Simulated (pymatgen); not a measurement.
# CuS seen with X-rays and with neutrons

CuS (space group Fm3̄m, No. 225), with a = 4.880 Å (computed by DFT). The two patterns below are simulations from the same structure, for Cu Kα radiation (1.5418 Å) and neutrons of 1 Å (without magnetic scattering). The axis d doesn’t depend on the wavelength, so lines of the same planes stand at the same place.

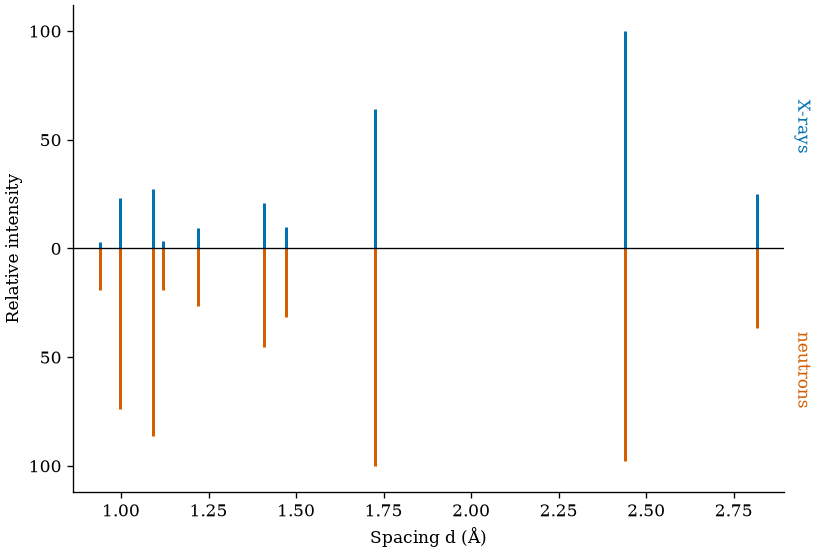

In the range that both cover, (200) (d = 2.440 Å) is the strongest line with X-rays and (220) (d = 1.725 Å) with neutrons. (420) goes from 27 % with X-rays to 86 % with neutrons. X-rays scatter from electrons, so Cu with 29 of them outweighs S with 16, and the atoms' scattering falls off towards small d. Neutrons scatter from nuclei, without such a fall-off, and with scattering lengths that have nothing to do with the number of electrons: 7.7 fm for Cu and 2.8 fm for S. Both patterns are scaled to their strongest line in the range shown; lines under about 2 % are missing. Whether CuS takes this structure at room conditions isn't tested here.

Wall times of the underlying runs (pymatgen, CuS), all on 1 thread of Arm Neoverse V2, shared host:

| run | wall time |
| --- | --- |
| X-ray powder pattern | 1.3 s |
| neutron powder pattern | 1.4 s |
